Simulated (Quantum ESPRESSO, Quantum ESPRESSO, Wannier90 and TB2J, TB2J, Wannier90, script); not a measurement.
## TB2J couplings of MnHg against self-consistent energies

Aim: exchange couplings of MnHg from a Wannier model, and a test of them on the energies of other orders.

Program: Quantum ESPRESSO, Wannier90 and TB2J. Level of theory: PBE, plane waves, collinear spins. Results are calculated unless marked as measured.

## Step 1: The starting structure

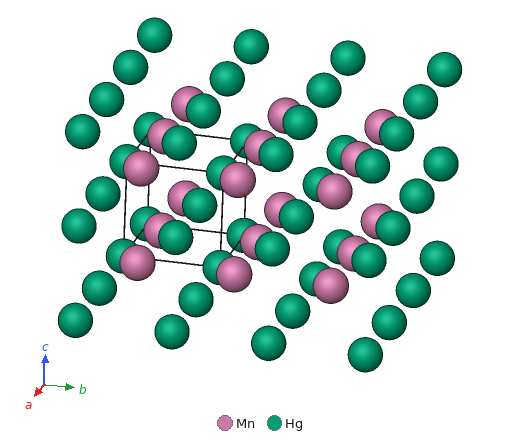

The cell as given, slightly off an axis (manganese pink, mercury teal). 3×3×2 cells are drawn. Some periodic images of atoms are drawn too.

The cell is taken from the Crystallography Open Database. 

## Step 2: The magnetic state

Isotropic couplings come from the two spin channels of a collinear state, so this run has no spin–orbit coupling. It also sets the energy scale for the windows.

Starting order: parallel moments.

scf.in

```
&control
  calculation = 'scf', prefix = 'w', outdir = './tmp', pseudo_dir = './pseudo'
/
&system
  ibrav = 0, nat = 2, ntyp = 2
  ecutwfc = 82
  occupations = 'smearing', smearing = 'fd', degauss = 0.003675
  nbnd = 29
  nspin = 2
  starting_magnetization(1) = 0.350
/
&electrons
  conv_thr = 1e-09, mixing_beta = 0.4, mixing_mode = 'plain', electron_maxstep = 100
/
CELL_PARAMETERS angstrom
 3.28800000 0.00000000 0.00000000
 0.00000000 3.28800000 0.00000000
 0.00000000 0.00000000 3.31300000
ATOMIC_SPECIES
 Mn 1.0 Mn.upf
 Hg 1.0 Hg.upf
ATOMIC_POSITIONS crystal
 Mn 0.50000000 0.50000000 0.50000000
 Hg 0.00000000 0.00000000 0.00000000
K_POINTS automatic
 6 6 6 0 0 0
```

Run with:

```console
$ OMP_NUM_THREADS=1 mpirun -n 4 pw.x -nk 4 -in scf.in > scf.out
```

Numbers of over 12 decimals in the logs are rounded to 6 here.

Log:

```text
[excerpt: banner, timings and solver notes left out]
Program PWSCF v.7.5 starts
     bravais-lattice index     =            0
     lattice parameter (alat)  =       6.2134  a.u.
     unit-cell volume          =     241.7028 (a.u.)^3
     number of atoms/cell      =            2
     number of atomic types    =            2
     number of electrons       =        35.00
     number of Kohn-Sham states=           29
     kinetic-energy cutoff     =      82.0000  Ry
     charge density cutoff     =     328.0000  Ry
     scf convergence threshold =      1.0E-09
     mixing beta               =       0.4000
     number of iterations used =            8  plain     mixing
     Exchange-correlation= PBE
                           (   1   4   3   4   0   0   0)
     celldm(1)=   6.213419  celldm(2)=   0.000000  celldm(3)=   0.000000
     celldm(4)=   0.000000  celldm(5)=   0.000000  celldm(6)=   0.000000
     crystal axes: (cart. coord. in units of alat)
               a(1) = (   1.000000   0.000000   0.000000 )
               a(2) = (   0.000000   1.000000   0.000000 )
               a(3) = (   0.000000   0.000000   1.007603 )
     reciprocal axes: (cart. coord. in units 2 pi/alat)
               b(1) = (  1.000000  0.000000  0.000000 )
               b(2) = (  0.000000  1.000000  0.000000 )
               b(3) = (  0.000000  0.000000  0.992454 )
     PseudoPot. # 1 for Mn read from file:
     ./pseudo/Mn.upf
     Pseudo is Norm-conserving + core correction, Zval = 15.0
     Generated using ONCVPSP code by D. R. Hamann
     PseudoPot. # 2 for Hg read from file:
     ./pseudo/Hg.upf
     Pseudo is Norm-conserving + core correction, Zval = 20.0
     Generated using ONCVPSP code by D. R. Hamann
     atomic species   valence    mass     pseudopotential
     Mn               15.00     1.00000     Mn( 1.00)
     Hg               20.00     1.00000     Hg( 1.00)
     Starting magnetic structure
     atomic species   magnetization
     Mn              0.350
     Hg              0.000
     16 Sym. Ops., with inversion, found
   Cartesian axes
     site n.     atom                  positions (alat units)
         1        Mn     tau(   1) = (   0.5000000   0.5000000   0.5038017  )
         2        Hg     tau(   2) = (   0.0000000   0.0000000   0.0000000  )
     number of k points=    40  Fermi-Dirac smearing, width (Ry)=  0.0037
[... cut ...]
          k =-0.5000-0.5000 0.0000 (  3032 PWs)   bands (ev):
   -99.1020 -60.8431 -47.4128 -47.4128 -47.3982 -29.5058 -29.5058 -29.4852
     8.1643   8.5414   9.0630   9.0630  10.1056  13.1533  15.1457  15.1457
    17.1908  18.0396  18.0396  18.6179  19.9994  21.2672  28.3426  28.3426
    28.5392  29.5712  34.5321  34.5321  34.7530
          k =-0.5000-0.5000 0.1654 (  3052 PWs)   bands (ev):
   -99.1019 -60.8429 -47.4125 -47.4125 -47.4014 -29.5056 -29.5056 -29.4903
     8.2421   8.9008   8.9075   8.9075  10.1120  13.3450  15.1329  15.1329
    17.4785  18.5789  18.5789  18.6262  19.6941  21.2584  26.0126  27.1393
    27.1393  27.6184  35.7880  35.7880  38.2329
          k =-0.5000-0.5000 0.3308 (  3044 PWs)   bands (ev):
   -99.1018 -60.8423 -47.4120 -47.4120 -47.4076 -29.5050 -29.5050 -29.5002
     8.3995   8.6248   8.6248   9.6880  10.1249  14.0491  15.0709  15.0709
    18.1897  18.4790  18.6431  20.0862  20.0862  21.4282  23.2053  24.7013
    24.7514  24.7514  38.6953  38.6953  41.0222
          k =-0.5000-0.5000-0.4962 (  3040 PWs)   bands (ev):
   -99.1017 -60.8420 -47.4118 -47.4118 -47.4108 -29.5053 -29.5047 -29.5047
     8.4791   8.4949   8.4949  10.1093  10.1314  15.0265  15.0297  15.0297
    17.0015  18.6367  18.6524  22.2036  22.2036  22.2533  22.3054  22.3054
    22.3635  22.6546  41.6702  41.6702  41.7166
     the Fermi energy is    16.7224 ev
!    total energy              =    -551.03265793 Ry
     estimated scf accuracy    <          3.1E-10 Ry
     smearing contrib. (-TS)   =      -0.00138085 Ry
     internal energy E=F+TS    =    -551.03127707 Ry
     The total energy is F=E-TS. E is the sum of the following terms:
     one-electron contribution =    -224.31070059 Ry
     hartree contribution      =     127.14821782 Ry
     xc contribution           =     -91.94508239 Ry
     ewald contribution        =    -361.92371191 Ry
     total magnetization       =     3.92 Bohr mag/cell
     absolute magnetization    =     4.17 Bohr mag/cell
     convergence has been achieved in  12 iterations
     XML data file, charge density, pseudopotentials, collected wavefunctions
     Called by init_run:
     Called by electrons:
     Called by c_bands:
     Called by *egterg:
     Called by h_psi:
                                        0.00s GPU  (     808 calls)
     General routines
     Parallel routines
=------------------------------------------------------------------------------=
   JOB DONE.
=------------------------------------------------------------------------------=
=------------------------------------------------------------------------------=
   JOB DONE.
=------------------------------------------------------------------------------=
```

The job ended after 28 s (4 MPI ranks of Arm Neoverse V1, shared host).

Numbers from this step:

- Fermi energy: 16.72 eV
- magnetization: 3.92 μB
- absolute magnetization: 4.17 μB

Spin moment in the sphere by atom:

| atom | spin moment in the sphere (μB) |
| --- | --- |
| Mn1 | 3.89 |
| Hg2 | -0.02 |

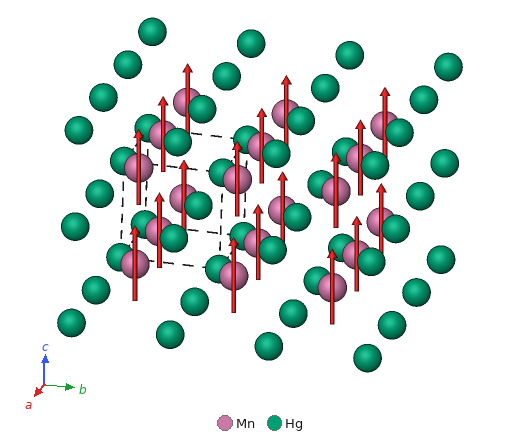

Spin moment in the sphere as arrows, the longest 3.89 μB. Up and down stand for the sign. Arrows give size and sign along the axis of quantisation, drawn up and down the page. 3×3×2 cells are drawn. Some periodic images of atoms are drawn too.

The run ends ferromagnetic, in the typed pattern.

## Step 3: Non-self-consistent run

This interface needs every point of a uniform mesh, without symmetry, and many empty states for the outer window.

nscf.in

```
&control
  calculation = 'nscf', prefix = 'w', outdir = './tmp', pseudo_dir = './pseudo', verbosity = 'low'
/
&system
  ibrav = 0, nat = 2, ntyp = 2
  ecutwfc = 82
  occupations = 'smearing', smearing = 'fd', degauss = 0.003675
  nbnd = 46
  nspin = 2
  starting_magnetization(1) = 0.350
  nosym = .true., noinv = .true.
/
&electrons
  conv_thr = 1e-09, mixing_beta = 0.4, mixing_mode = 'plain', electron_maxstep = 100, diago_full_acc = .true.
/
CELL_PARAMETERS angstrom
 3.28800000 0.00000000 0.00000000
 0.00000000 3.28800000 0.00000000
 0.00000000 0.00000000 3.31300000
ATOMIC_SPECIES
 Mn 1.0 Mn.upf
 Hg 1.0 Hg.upf
ATOMIC_POSITIONS crystal
 Mn 0.50000000 0.50000000 0.50000000
 Hg 0.00000000 0.00000000 0.00000000
K_POINTS crystal
64
 0.0000000000 0.0000000000 0.0000000000 0.01562500
 0.0000000000 0.0000000000 0.2500000000 0.01562500
 0.0000000000 0.0000000000 0.5000000000 0.01562500
 ... (the rest of the uniform mesh)
```

Run with:

```console
$ OMP_NUM_THREADS=1 mpirun -n 4 pw.x -nk 4 -in nscf.in > nscf.out
```

Log:

```text
[excerpt: banner, timings and solver notes left out]
[banner, memory and clock lines left out]
     bravais-lattice index     =            0
     lattice parameter (alat)  =       6.2134  a.u.
     unit-cell volume          =     241.7028 (a.u.)^3
     number of atoms/cell      =            2
     number of atomic types    =            2
     number of electrons       =        35.00
     number of Kohn-Sham states=           46
     kinetic-energy cutoff     =      82.0000  Ry
     charge density cutoff     =     328.0000  Ry
[...]
new r_m :   0.3581 (alat units)  2.2253 (a.u.) for type    2
     The potential is recalculated from file :
     ./tmp/w.save/charge-density
     Starting wfcs are   20 randomized atomic wfcs +   26 random wfcs
     Band Structure Calculation
     End of band structure calculation
     Number of k-points >= 100: set verbosity='high' to print the bands.
     the Fermi energy is    16.5953 ev
     (compare with:    16.7224 eV, computed in scf)
     XML data file, pseudopotentials, collected wavefunctions
                                        0.00s GPU  (    1224 calls)
                                        0.00s GPU  (    1224 calls)
```

Elapsed: 47 s, on 4 MPI ranks.

## Step 4: The interface to Wannier90, spin up

Overlaps and projections are written for Wannier90; the same call with spin_component = 'down' serves the other channel.

pw2wan.in

```
&inputpp
  outdir = './tmp', prefix = 'w', seedname = 'w_up'
  write_mmn = .true., write_amn = .true., spin_component = 'up'
/
```

Run with:

```console
$ OMP_NUM_THREADS=1 mpirun -n 4 pw2wannier90.x -in pw2wan.in > pw2wannier90_up.out
```

Log:

```text
[excerpt: banner, timings and solver notes left out]
[banner, memory and clock lines left out]
     Reading nscf_save data
     ./tmp/w.save/
     IMPORTANT: XC functional enforced from input :
     Exchange-correlation= PBE
                           (   1   4   3   4   0   0   0)
     Any further DFT definition will be discarded
     Please, verify this is what you really want
     Reading collected, re-writing distributed wavefunctions
      Spin CASE ( up )
  Wannier mode is: standalone
  -----------------
  *** Reading nnkp
  -----------------
[...]
[... cut ...]
    0.000000    0.000000    0.000000  2  4  1    1.000000
    0.000000    0.000000    0.000000  2  5  1    1.000000
  Reading data about k-point neighbours
  All neighbours are found
  Opening pp-files
  *** Compute  A projections
  Number of local k points =      128
  AMN calculated
  ---------------
  *** Compute  M
  ---------------
  Number of local k points =      128
  MMN calculated
  *** Orbital terms are not computed
  *** SHC terms are not computed
  ----------------
  *** Write bands
  ----------------
  *** Plot info is not printed
  *** Parity info is not printed
  ------------
  *** Stop pp
  ------------
     Internal routines:
     Internal routines:
```

It took 12 s on 4 MPI ranks.

## Step 5: Wannier90, spin up

The subspace is chosen for smoothness across the zone with the frozen states kept; with no localisation steps the functions are the projections of the trial orbitals on that subspace.

w_up.win

```
num_wann = 18
num_bands = 38
exclude_bands = 1-8
dis_win_max = 52.52
dis_froz_max = 19.72
dis_num_iter = 100
dis_conv_tol = 1e-7
dis_mix_ratio = 0.8
num_iter = 0
conv_tol = 1e-6
conv_window = 4
num_print_cycles = 50
guiding_centres = true
write_hr = true
write_xyz = true
begin projections
f=0.500000,0.500000,0.500000:s;p;d
f=0.000000,0.000000,0.000000:s;p;d
end projections
begin unit_cell_cart
ang
 3.28800000 0.00000000 0.00000000
 0.00000000 3.28800000 0.00000000
 0.00000000 0.00000000 3.31300000
end unit_cell_cart
begin atoms_frac
Mn 0.50000000 0.50000000 0.50000000
Hg 0.00000000 0.00000000 0.00000000
end atoms_frac
mp_grid = 4 4 4
begin kpoints
 0.0000000000 0.0000000000 0.0000000000
 0.0000000000 0.0000000000 0.2500000000
 0.0000000000 0.0000000000 0.5000000000
 ... (the rest of the uniform mesh)
end kpoints
```

Run with:

```console
$ OMP_NUM_THREADS=1 mpirun -n 4 wannier90.x w_up > wannier90_up.out
```

Log:

```text
[excerpt: banners, tables of k-points and intermediate centres left out]
                                    SYSTEM
                                    ------
                              Lattice Vectors (Ang)
                    a_1     3.288000   0.000000   0.000000
                    a_2     0.000000   3.288000   0.000000
                    a_3     0.000000   0.000000   3.313000
                   Unit Cell Volume:      35.81666  (Ang^3)
                        Reciprocal-Space Vectors (Ang^-1)
                    b_1     1.910944   0.000000   0.000000
[...]
|    Tag                                                Ncalls|
 |---------------------------------------------------------------------------|
 |kmesh: get                                        :         1|
 |overlap: read                                     :         1|
 |dis: main                                         :         1|
 |wann: main                                        :         1|
 |plot: main                                        :         1|
 *---------------------------------------------------------------------------*
 All done: wannier90 exiting
```

Numbers from this step:

| Quantity | Value |
| --- | --- |
| gauge-invariant spread | 12.60 Å² |
| diagonal spread | 0 Å² |
| off-diagonal spread | 9.277 Å² |
| total spread | 21.88 Å² |

Interpolated by postw90 (geninterp) along a path through the zone, the model misses the run's bands near the Fermi energy by 34 meV r.m.s. (75 meV at most).

## Step 6: Wannier90, spin down

w_dn.win is the same file as w_up.win; the overlaps are those of the other spin channel.

Run with:

```console
$ OMP_NUM_THREADS=1 mpirun -n 4 wannier90.x w_dn > wannier90_dn.out
```

Log:

```text
[excerpt: banners, tables of k-points and intermediate centres left out]
                                    SYSTEM
                                    ------
                              Lattice Vectors (Ang)
                    a_1     3.288000   0.000000   0.000000
                    a_2     0.000000   3.288000   0.000000
                    a_3     0.000000   0.000000   3.313000
                   Unit Cell Volume:      35.81666  (Ang^3)
                        Reciprocal-Space Vectors (Ang^-1)
                    b_1     1.910944   0.000000   0.000000
[...]
|    Tag                                                Ncalls|
 |---------------------------------------------------------------------------|
 |kmesh: get                                        :         1|
 |overlap: read                                     :         1|
 |dis: main                                         :         1|
 |wann: main                                        :         1|
 |plot: main                                        :         1|
 *---------------------------------------------------------------------------*
 All done: wannier90 exiting
```

Numbers from this step:

* gauge-invariant spread: 12.96 Å²
* diagonal spread: 0 Å²
* off-diagonal spread: 9.561 Å²
* total spread: 22.52 Å²

Interpolated by postw90 (geninterp) along a path through the zone, the model misses the run's bands near the Fermi energy by 9 meV r.m.s. (42 meV at most).

## Step 7: Couplings by TB2J, mesh 7×7×7

TB2J builds Green's functions from the two spin models and rotates the on-site exchange splitting of each magnetic atom.

Run with:

```console
$ OMP_NUM_THREADS=1 wann2J.py --posfile POSCAR --efermi 16.7224 --kmesh 7 7 7 --elements Mn --prefix_up w_up --prefix_down w_dn --emin -11.1 --nz 60 --rcut 8 --np 1 --output_path TB2J_results > tb2j.out
```

Log:

```text
TB2J version 0.9.22
Copyright (C) 2018-2026  TB2J group.
This software is distributed with the 2-Clause BSD License, without any warranty. For more details, see the LICENSE file delivered with this software.
Reading atomic structure from file ./POSCAR.
Reading Wannier90 hamiltonian: spin up.
Reading Wannier90 hamiltonian: spin down.
Starting to calculate exchange.
Using CPU for calculation.
starting to prepare eigenvalues and eigenvectors for 343 k-points...
Finished preparing eigenvalues and eigenvectors.
starting to prepare eigenvalues and eigenvectors for 343 k-points...
Finished preparing eigenvalues and eigenvectors.
A gap is found at -11.513805, set emin to it.
Green's function Calculation started.
All calculation finished. The results are in TB2J_results directory.
```

Hardware: 1 MPI rank.

The first shells (meV; mean, least and largest); the sums below use all pairs:

| pair | distance (Å) | pairs | mean | least | largest |
| --- | --- | --- | --- | --- | --- |
| Mn-Mn | 3.288 | 4 | -8.56 | -8.56 | -8.56 |
| Mn-Mn | 3.313 | 2 | -7.75 | -7.75 | -7.75 |
| Mn-Mn | 4.650 | 4 | 5.70 | 5.69 | 5.71 |
| Mn-Mn | 4.668 | 8 | 5.78 | 5.77 | 5.79 |
| Mn-Mn | 5.709 | 8 | -4.48 | -4.52 | -4.46 |
| Mn-Mn | 6.576 | 4 | 0.558 | 0.558 | 0.558 |
| Mn-Mn | 6.626 | 2 | 0.542 | 0.542 | 0.542 |

(Part 1 of 2 ends here.)

[Logs and program files are shortened in this print: banners, set-up blocks, solver, clock and traceback lines can be left out without a mark of their own.]

[Logs are printed without paths, hosts, clocks, repeated set-up lines and the standing remarks that a program may print on its own settings, such as how far it seeks lower states.]

[Hosts, paths, dates, database ids (printed as entryN), source tags and the programs' standing remarks are cut or masked in the printed files.]

[Where a cell is said to come from a database of computed structures, the database is the Materials Project.]

[Lattice constants of own cells that a recipe calls measured were typed without a cited source.]
